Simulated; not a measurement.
# Counting the atoms in a cell of MgSc

MgSc in the cubic space group Pm3̄m, a = 3.512 Å. The picture shows the structure after relaxing cell and atoms with LDA.

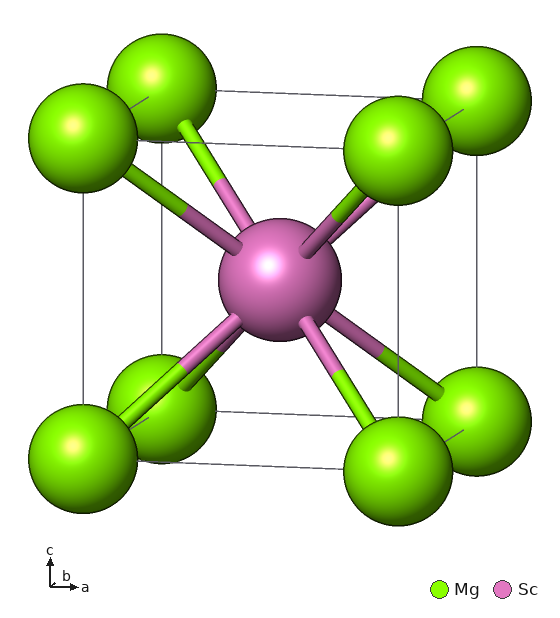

An atom on a face belongs half to this cell, one on an edge a quarter and one at a corner an eighth, since the neighbouring cells share it. That gives:

```
element        place  drawn  share of each  atoms
     Mg  at a corner      8            1/8      1
     Sc       inside      1              1      1
```

So the cell holds 1 Mg and 1 Sc, which is one formula unit of MgSc.

Its volume is 43.33 Å³ and the atoms in it weigh 69.26 u, so the density is 69.26 × 1.6605 / 43.33 = 2.65 g/cm³.

The structure is taken as given: this run doesn't tell whether it is the form that the compound takes at room conditions.

Measured cost: 12 s on 1 thread of Intel Xeon Platinum 8488C (Sapphire Rapids), shared host (cell relaxation, LDA, MgSc, 2 atoms, k-mesh 11×11×11, cutoff 420 eV).
